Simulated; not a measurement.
# Fe3C: parallel and opposed starts

Wanted: the moments of Fe3C and the energy of each order that was tried.

Main program and level: unnamed code; PBEsol; plane-wave spin-polarised DFT, collinear, default PAW files, self-consistent single point.

**1. Starting point**

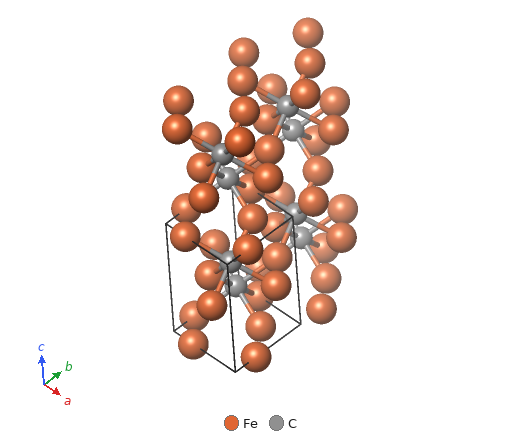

The starting structure, seen slightly off an axis (iron orange, carbon grey). 1×2×2 cells are drawn. Bonds to atoms that aren't drawn are left out. Some periodic images of atoms are drawn too.

Structure file:

```cif
data_structure
_symmetry_space_group_name_H-M 'P6_322'
_symmetry_Int_Tables_number 182
_cell_length_a 4.6619
_cell_length_b 4.6619
_cell_length_c 4.3183
_cell_angle_alpha 90.000
_cell_angle_beta 90.000
_cell_angle_gamma 120.000
_cell_volume 81.28
loop_
_atom_site_label
_atom_site_type_symbol
_atom_site_symmetry_multiplicity
_atom_site_Wyckoff_symbol
_atom_site_fract_x
_atom_site_fract_y
_atom_site_fract_z
_atom_site_occupancy
Fe1 Fe 6 g 0.00000 0.68383 0.50000 1
C1 C 2 c 0.66667 0.33333 0.75000 1
```

**2. Start 1: ferro ++++++**

The first start has every moment pointing the same way.

input.yaml

```yaml
crystal:
  lattice:
    - [4.6619346717, 0.0, 0.0]
    - [-2.3309673359, 4.0373538565, 0.0]
    - [0.0, 0.0, 4.31826627]
  atoms:
    - { symbol: Fe, position: [0.0, 0.68382525, 0.5], spin: 2.8 }
    - { symbol: Fe, position: [0.0, 0.31617475, 0.0], spin: 2.8 }
    - { symbol: Fe, position: [0.68382525, 0.68382525, 0.0], spin: 2.8 }
    - { symbol: Fe, position: [0.68382525, 0.0, 0.5], spin: 2.8 }
    - { symbol: Fe, position: [0.31617475, 0.31617475, 0.5], spin: 2.8 }
    - { symbol: Fe, position: [0.31617475, 0.0, 0.0], spin: 2.8 }
    - { symbol: C, position: [0.66666667, 0.33333333, 0.75] }
    - { symbol: C, position: [0.33333333, 0.66666667, 0.25] }
magnetization:
  spin_polarized: true
kpoints:
  mp_grid: { grid: [12, 12, 10] }
hamiltonian:
  xc: pbesol
scf:
  occupations: { method: fermi_dirac, width: 0.15 }
  lower_state_search: "off"
checkpoint:
  write: ground.run
  compress: false
  write_wavefunctions: false
  write_every: 100000
```

Started as:

```bash
$ dft run input.yaml --threads 4 --pin off --max-ram 8192MiB --backend cpu --events-out ev --progress --plain --runs-dir out
```

Numbers of over 12 decimals in the logs are rounded to 6 here.

Log:

```text
band count auto-derived: 74 (N_el = 104.0; filled up to band 52; 73 by the electrons, moments and atoms)
Engine: dft, aarch64-unknown-linux-gnu
Pseudopotentials: kind: paw
Pseudopotential: Fe, paw, valence charge 16, recommended cutoff 420 eV (normal), Fe.paw
Pseudopotential: C, paw, valence charge 4, recommended cutoff 420 eV (normal), C.paw
Functional definition: PBEsol
  exchange = pbesol_x
  correlation = pbesol_c
Crystal: 8 atoms, lattice volume = 81.278 Å³
Basis set: ecut = 420 eV, 1605 PW (Γ)
Bands: 74, of which v1, the nominal top of the filled ones, is band 52 counted from 1 (51 counted from 0)
Symmetry: 12 space group operations
Space group: P6322 (ITA 182), of the structure as read, at distance tolerance 4.3e-5 Å
Magnetic group: BNS 182.179 (UNI 1409), of the structure as read, at distance tolerance 4.3e-5 Å
k-points: 114 of 1440 (time reversal used)
Non-local potential: Fe, projectors of the file, l = 0: 3, l = 1: 2, l = 2: 3, l = 3: 1
Non-local potential: C, projectors of the file, l = 0: 2, l = 1: 2, l = 2: 1
PAW form: soft (Blöchl's): semilocal exchange-correlation on the pseudo side does not see the compensation charge
PAW frozen core: Fe, regenerated for the run's functional, and the local potential with it (the file was generated under x = pbe(κ = 0.804, μ = 0.219515), c = pbe(β = 0.066725))
PAW frozen core: C, regenerated for the run's functional, and the local potential with it (the file was generated under x = pbe(κ = 0.804, μ = 0.219515), c = pbe(β = 0.066725))
PAW one-centre angular grid: Fe, 590 points (default); XC on 64 Gauss nodes
PAW one-centre angular grid: C, 110 points (default); XC on 64 Gauss nodes
Initial density: superposition of atomic densities (chi_scale 0.1, normalization cell, long waves kept (reshape's long-wave potential 0.01 eV rms))
Starting moments: Σ|m| = 16.8 μB on 6 of 8 sites
Initial wavefunctions: pseudopotential atomic-orbital guess
Functional: x = pbesol(κ = 0.804, μ = 0.123457), c = pbesol(β = 0.046)
SCF iter   1: F=—  HF=-27186.152487 eV  |F-HF|=—  |Δ(HF+E_count)|=         —  Δρ=6.67e-2 (↑6.67e-2 ↓4.02e-2)  dr2=3.53e0  dr2_m=1.39e0  M=13.032 μB ∫|m|=13.554 μB  β_m=0.30  ethr=3.10e-3  ⟨swp⟩=5.3  Hψ=52355  notcnv=0  defer=471
preconditioner: auto → Kerker (q_TF=auto, 2.843 Å⁻¹)  [metal: Δε(μ)=0.002 eV  Ē_g=9.073 eV  σ=0.150 eV  W_gap=0.00  n_scr=26 (ndim 8)  ℏωp=30.8 eV  f_vac=0.000  D(μ)=6.12/eV (n_scr^D=70)]
spin=Collinear: Kerker preconditioning applied to the charge; magnetization (m = ρ↑ − ρ↓) channel mixes plain (no charge-response kernel on spin).
SCF iter   2: F=—  HF=-27186.257775 eV  |F-HF|=—  |Δ(HF+E_count)|=   1.05e-1  Δρ=4.24e-2 (↑4.24e-2 ↓3.21e-2)  dr2=1.02e0  dr2_m=8.35e-1  M=12.722 μB ∫|m|=13.366 μB  β_m=0.30  ethr=3.10e-3  ⟨swp⟩=2.0  Hψ=22093  notcnv=0  defer=1241
SCF iter   3: F=—  HF=-27186.282293 eV  |F-HF|=—  |Δ(HF+E_count)|=   2.45e-2  Δρ=2.81e-2 (↑2.81e-2 ↓2.74e-2)  dr2=1.70e-1  dr2_m=5.42e-1  M=12.440 μB ∫|m|=13.181 μB  β_m=0.30  ethr=9.80e-4  ⟨swp⟩=2.0  Hψ=24795  notcnv=0  defer=1241
SCF iter   4: F=—  HF=-27186.381741 eV  |F-HF|=—  |Δ(HF+E_count)|=   9.94e-2  Δρ=2.25e-2 (↑2.21e-2 ↓2.25e-2)  dr2=4.57e-2  dr2_m=3.60e-1  M=12.220 μB ∫|m|=13.030 μB  β_m=0.30  ethr=1.64e-4  ⟨swp⟩=2.2  Hψ=28253  notcnv=0  defer=1246
SCF iter   5: F=—  HF=-27186.469632 eV  |F-HF|=—  |Δ(HF+E_count)|=   8.79e-2  Δρ=1.82e-2 (↑1.65e-2 ↓1.82e-2)  dr2=6.94e-3  dr2_m=2.23e-1  M=12.085 μB ∫|m|=12.940 μB  β_m=0.30  ethr=4.40e-5  ⟨swp⟩=2.0  Hψ=21595  notcnv=0  defer=1246
SCF iter   6: F=—  HF=-27186.519605 eV  |F-HF|=—  |Δ(HF+E_count)|=   5.00e-2  Δρ=1.42e-2 (↑1.35e-2 ↓1.42e-2)  dr2=2.02e-3  dr2_m=1.43e-1  M=11.976 μB ∫|m|=12.863 μB  β_m=0.30  ethr=6.67e-6  ⟨swp⟩=2.4  Hψ=24295  notcnv=0  defer=1246
SCF iter   7: F=—  HF=-27186.547617 eV  |F-HF|=—  |Δ(HF+E_count)|=   2.80e-2  Δρ=1.14e-2 (↑1.14e-2 ↓1.08e-2)  dr2=8.17e-4  dr2_m=9.18e-2  M=11.891 μB ∫|m|=12.799 μB  β_m=0.30  ethr=1.94e-6  ⟨swp⟩=2.0  Hψ=27048  notcnv=0  defer=1246
SCF iter   8: F=—  HF=-27186.564687 eV  |F-HF|=—  |Δ(HF+E_count)|=   1.71e-2  Δρ=9.29e-3 (↑9.29e-3 ↓8.83e-3)  dr2=1.72e-4  dr2_m=6.11e-2  M=11.814 μB ∫|m|=12.739 μB  β_m=0.30  ethr=7.86e-7  ⟨swp⟩=2.8  Hψ=29459  notcnv=0  defer=1246
Mixer restart at iter 8: flushing history
spin-set hold released at iteration 8 (site moments contracting): the magnetisation degrees of freedom join the quasi-Newton model from the next iteration; the mixer history was flushed
SCF iter   9: F=—  HF=-27186.574719 eV  |F-HF|=—  |Δ(HF+E_count)|=   1.00e-2  Δρ=7.63e-3 (↑7.63e-3 ↓7.21e-3)  dr2=1.35e-4  dr2_m=4.10e-2  M=11.753 μB ∫|m|=12.689 μB  β_m=0.50  ethr=1.65e-7  ⟨swp⟩=2.0  Hψ=27615  notcnv=0  defer=1246
SCF iter  10: F=—  HF=-27186.590159 eV  |F-HF|=—  |Δ(HF+E_count)|=   1.54e-2  Δρ=2.34e-3 (↑2.00e-3 ↓2.34e-3)  dr2=1.19e-4  dr2_m=3.50e-3  M=11.542 μB ∫|m|=12.501 μB  β_m=0.82  ethr=1.29e-7  ⟨swp⟩=2.3  Hψ=29337  notcnv=0  defer=1246
SCF iter  11: F=—  HF=-27186.591455 eV  |F-HF|=—  |Δ(HF+E_count)|=   1.30e-3  Δρ=1.05e-3 (↑1.05e-3 ↓3.67e-4)  dr2=9.92e-4  dr2_m=1.10e-4  M=11.453 μB ∫|m|=12.400 μB  β_m=0.67  ethr=1.14e-7  ⟨swp⟩=3.0  Hψ=32388  notcnv=0  defer=1246
SCF iter  12: F=—  HF=-27186.591270 eV  |F-HF|=—  |Δ(HF+E_count)|=   1.85e-4  Δρ=4.16e-4 (↑2.01e-4 ↓4.16e-4)  dr2=1.64e-4  dr2_m=2.52e-5  M=11.447 μB ∫|m|=12.395 μB  β_m=0.64  ethr=1.14e-7  ⟨swp⟩=2.3  Hψ=29202  notcnv=0  defer=1246
SCF iter  13: F=—  HF=-27186.591268 eV  |F-HF|=—  |Δ(HF+E_count)|=   2.70e-6  Δρ=1.10e-4 (↑4.31e-5 ↓1.10e-4)  dr2=4.96e-6  dr2_m=3.59e-6  M=11.443 μB ∫|m|=12.385 μB  β_m=0.82  ethr=1.14e-7  ⟨swp⟩=2.0  Hψ=23999  notcnv=0  defer=1246
SCF iter  14: F=—  HF=-27186.591256 eV  |F-HF|=—  |Δ(HF+E_count)|=   1.16e-5  Δρ=1.54e-5 (↑1.01e-5 ↓1.54e-5)  dr2=3.08e-8  dr2_m=1.15e-7  M=11.441 μB ∫|m|=12.382 μB  β_m=0.91  ethr=9.62e-11  ⟨swp⟩=1.8  Hψ=50339  notcnv=0
SCF iter  15: F=-27186.591256 eV  HF=-27186.591256 eV  |F-HF|=9.66e-9  |Δ(HF+E_count)|=   1.67e-7  Δρ=3.82e-6 (↑2.14e-6 ↓3.82e-6)  dr2=1.67e-8  dr2_m=1.62e-9  M=11.441 μB ∫|m|=12.381 μB  ethr=2.96e-11  ⟨swp⟩=3.0  Hψ=36042  notcnv=0
SCF 1 converged in 15 iterations: F = -27186.591256 eV  dr2 = 1.67e-8
  greatest PAW one-centre occupation: 1.002 electrons in one spin orbital (limit 2), on the Fe atom at site 5 (counted from 0), in its partial waves of l = 1
SCF converged after 15 iterations
Magnetization: 11.4410 μB (57.7205 up, 46.2795 down)
Absolute magnetization: 12.3810 μB (∫|ρ↑−ρ↓|, with the PAW one-centre terms)
Spin contamination: 0.1703 ħ² per cell (⟨S²⟩ above its minimum at these occupations)
Per-site moments (μB) at R_I (Å): [(1.832248, 0.794640), (1.832248, 0.794640), (1.832248, 0.794640), (1.832248, 0.794640), (1.832248, 0.794640), (1.832248, 0.794640), (-0.119555, 0.794640), (-0.119555, 0.794640)]
Free energy (F): -27186.591256 eV
Harris-Foulkes:  -27186.591256 eV  (|F-HF|=9.66e-9)
Internal energy: -27186.086907 eV  (E = F + TS)
E sigma→0 (E₀):  -27186.339081 eV
Entropy (-TS):   -0.504349 eV (-63.044 meV/atom)
Fermi energy:    17.396590 eV
--- Per-component energies (eV) ---
  E_band       = -1334.980232
  E_kinetic    = 2283.742670
  E_local      = -13219.533445  (includes V_loc(G=0)·N_el)
  E_nonlocal   = 1366.198826
  E_hartree    = 5525.095513
  E_xc         = -799.448045
  E_vxc        = -1029.081803  (∫ρ·V_xc dr)
  E_paw        = -8193.471810  (= ΣΔE_a)
  E_vpaw       = -1786.484725  (= ΣTr[D̂ρ^β])
  E_aug_tail   = 0.004801  (compensation charges beyond the density's cutoff)
  E_ewald      = -14149.792828
  E_core_change = 1.117411  (= ΣΔE_core)
  E_smearing   = -0.504349  (= −TS)
  E_closure    = 0.000000  (closes the sum)
  Σ components = -27186.591256   (vs F -27186.591256, Δ=0.00e0)
```

Elapsed: 47 s, on 4 threads of Arm Neoverse V2, shared host; peak memory 1.1 GiB; 3 min of CPU time.

Site moment by atom:

```csv
atom,site moment (μB)
Fe1,1.83
Fe2,1.83
Fe3,1.83
Fe4,1.83
Fe5,1.83
Fe6,1.83
C7,-0.12
C8,-0.12
```

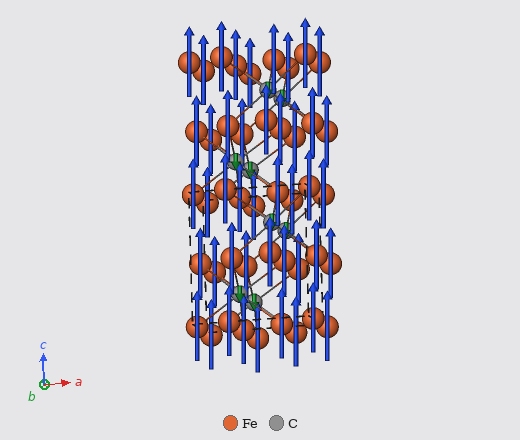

Site moment as arrows, the longest 1.83 μB. Up and down stand for the sign. Arrows give size and sign along the axis of quantisation, drawn up and down the page. Each arrow also spans its atom, so small moments look longer than they are. The two directions have two colours. Bonds to atoms that aren't drawn are left out. 1×2×2 cells are drawn. Some periodic images of atoms are drawn too.

The run ends ferromagnetic, with moments up to 1.83 μB.

**3. Run 2 (antiferro +−++−−)**

Opposed moments come next; the k mesh has the same density, so that energies compare.

input.yaml, the sections that differ from step 2:

```yaml
crystal:
  lattice:
    - [4.6619346717, 0.0, 0.0]
    - [-2.3309673359, 4.0373538565, 0.0]
    - [0.0, 0.0, 4.31826627]
  atoms:
    - { symbol: Fe, position: [0.0, 0.68382525, 0.5], spin: 2.8 }
    - { symbol: Fe, position: [0.0, 0.31617475, 0.0], spin: -2.8 }
    - { symbol: Fe, position: [0.68382525, 0.68382525, 0.0], spin: 2.8 }
    - { symbol: Fe, position: [0.68382525, 0.0, 0.5], spin: 2.8 }
    - { symbol: Fe, position: [0.31617475, 0.31617475, 0.5], spin: -2.8 }
    - { symbol: Fe, position: [0.31617475, 0.0, 0.0], spin: -2.8 }
    - { symbol: C, position: [0.66666667, 0.33333333, 0.75] }
    - { symbol: C, position: [0.33333333, 0.66666667, 0.25] }
# magnetization, kpoints, hamiltonian, scf, checkpoint: as in step 2
```

Log:

```text
[...]
Crystal: 8 atoms, lattice volume = 81.278 Å³
Basis set: ecut = 420 eV, 1605 PW (Γ)
Bands: 74, of which v1, the nominal top of the filled ones, is band 52 counted from 1 (51 counted from 0)
Symmetry: 2 space group operations
[...]
k-points: 398 of 1440 (time reversal used)
[...]
Starting moments: Σ|m| = 16.8 μB on 6 of 8 sites
Starting magnetic order: altermagnet, d-wave, planar spin-momentum locking; spin-degenerate planes through Γ normal to [0 0 1], [1 -1 0] of the run's lattice
[...]
SCF iter   1: F=—  HF=-27185.683377 eV  |F-HF|=—  |Δ(HF+E_count)|=         —  Δρ=6.17e-2 (↑6.17e-2 ↓6.17e-2)  dr2=4.50e0  dr2_m=1.83e0  M=0.000 μB ∫|m|=13.210 μB  β_m=0.30  ethr=3.10e-3  ⟨swp⟩=4.9  Hψ=184867  notcnv=0  defer=3327
[...]
SCF iter  25: F=-27185.864187 eV  HF=-27185.864187 eV  |F-HF|=1.89e-8  |Δ(HF+E_count)|=  6.91e-11  Δρ=2.75e-6 (↑2.43e-6 ↓2.75e-6)  dr2=1.92e-8  dr2_m=9.49e-10  M=0.000 μB ∫|m|=10.365 μB  ethr=9.62e-11  ⟨swp⟩=2.0  Hψ=101871  notcnv=0
SCF 1 converged in 25 iterations: F = -27185.864187 eV  dr2 = 1.92e-8
[...]
SCF converged after 25 iterations
Magnetization: 0.0001 μB (52.0001 up, 51.9999 down)
Absolute magnetization: 10.3676 μB (∫|ρ↑−ρ↓|, with the PAW one-centre terms)
[...]
Per-site moments (μB) at R_I (Å): [(1.417080, 0.794640), (-1.417041, 0.794640), (1.712120, 0.794640), (1.417080, 0.794640), (-1.712100, 0.794640), (-1.417041, 0.794640), (-1.341415171799154e-6, 0.794640), (-1.3414151720301857e-6, 0.794640)]
Free energy (F): -27185.864187 eV
[...]
Internal energy: -27185.077678 eV  (E = F + TS)
E sigma→0 (E₀):  -27185.470932 eV
Entropy (-TS):   -0.786509 eV (-98.314 meV/atom)
Fermi energy:    17.409329 eV
[...]
```

Wall time 4.2 min (4 threads); peak memory 3.1 GiB.

Site moment by atom:

```csv
atom,site moment (μB)
Fe1,1.42
Fe2,-1.42
Fe3,1.71
Fe4,1.42
Fe5,-1.71
Fe6,-1.42
C7,0.00
C8,0.00
```

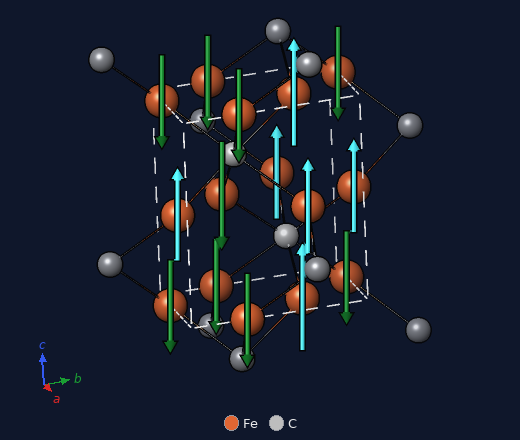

Site moment as arrows, the longest 1.71 μB. Up and down stand for the sign. Arrows give size and sign along the axis of quantisation, drawn up and down the page. The two directions have two colours. Some periodic images of atoms are drawn too.

The run ends antiferromagnetic, with moments up to 1.71 μB, 90.9 meV an atom above the first run in free energy.

**4. Order 3, typed as antiferro +−−++−**

A self-consistent run from these starting moments shows which magnetic state they lead to.

input.yaml, the sections that differ from step 3:

```yaml
crystal:
  lattice:
    - [4.6619346717, 0.0, 0.0]
    - [-2.3309673359, 4.0373538565, 0.0]
    - [0.0, 0.0, 4.31826627]
  atoms:
    - { symbol: Fe, position: [0.0, 0.68382525, 0.5], spin: 2.8 }
    - { symbol: Fe, position: [0.0, 0.31617475, 0.0], spin: -2.8 }
    - { symbol: Fe, position: [0.68382525, 0.68382525, 0.0], spin: -2.8 }
    - { symbol: Fe, position: [0.68382525, 0.0, 0.5], spin: 2.8 }
    - { symbol: Fe, position: [0.31617475, 0.31617475, 0.5], spin: 2.8 }
    - { symbol: Fe, position: [0.31617475, 0.0, 0.0], spin: -2.8 }
    - { symbol: C, position: [0.66666667, 0.33333333, 0.75] }
    - { symbol: C, position: [0.33333333, 0.66666667, 0.25] }
# magnetization, kpoints, hamiltonian, scf, checkpoint: as in step 3
```

Log:

```text
[...]
Crystal: 8 atoms, lattice volume = 81.278 Å³
Basis set: ecut = 420 eV, 1605 PW (Γ)
Bands: 74, of which v1, the nominal top of the filled ones, is band 52 counted from 1 (51 counted from 0)
Symmetry: 6 space group operations
[...]
k-points: 162 of 1440 (time reversal used)
[...]
Starting moments: Σ|m| = 16.8 μB on 6 of 8 sites
[...]
Per-site moments (μB) at R_I (Å): [(1.385960, 0.794640), (-1.385664, 0.794640), (-1.385664, 0.794640), (1.385960, 0.794640), (1.385960, 0.794640), (-1.385664, 0.794640), (-6.592019003055828e-6, 0.794640), (-6.592019002372538e-6, 0.794640)]
Free energy (F): -27185.563266 eV
[...]
Internal energy: -27184.618379 eV  (E = F + TS)
E sigma→0 (E₀):  -27185.090822 eV
Entropy (-TS):   -0.944887 eV (-118.111 meV/atom)
Fermi energy:    17.318897 eV
[...]
[key lines of the parts left out:]
SCF converged after 19 iterations
Magnetization: 0.0009 μB (52.0005 up, 51.9995 down)
```

It took 80 s on 4 threads; peak memory 1.5 GiB; 5.2 min of CPU time.

Site moment by atom:

```csv
atom,site moment (μB)
Fe1,1.39
Fe2,-1.39
Fe3,-1.39
Fe4,1.39
Fe5,1.39
Fe6,-1.39
C7,0.00
C8,0.00
```

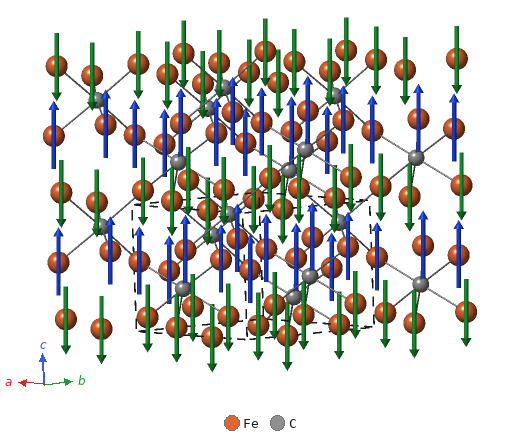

Site moment as arrows, the longest 1.39 μB. Up and down stand for the sign. Arrows give size and sign along the axis of quantisation, drawn up and down the page. The two directions have two colours. Bonds to atoms that aren't drawn are left out. 2×2×2 cells are drawn. Some periodic images of atoms are drawn too.

The run ends antiferromagnetic, with moments up to 1.39 μB, 128 meV an atom above the first run in free energy.

(Continued in part 2 of 2.)

[Logs and program files are shortened in this print: banners, set-up blocks, solver, clock and traceback lines can be left out without a mark of their own.]

[Logs are printed without paths, hosts, clocks, repeated set-up lines and the standing remarks that a program may print on its own settings, such as how far it seeks lower states.]

[Hosts, paths, dates, database ids (printed as entryN), source tags and the programs' standing remarks are cut or masked in the printed files.]

[Where a cell is said to come from a database of computed structures, the database is the Materials Project.]
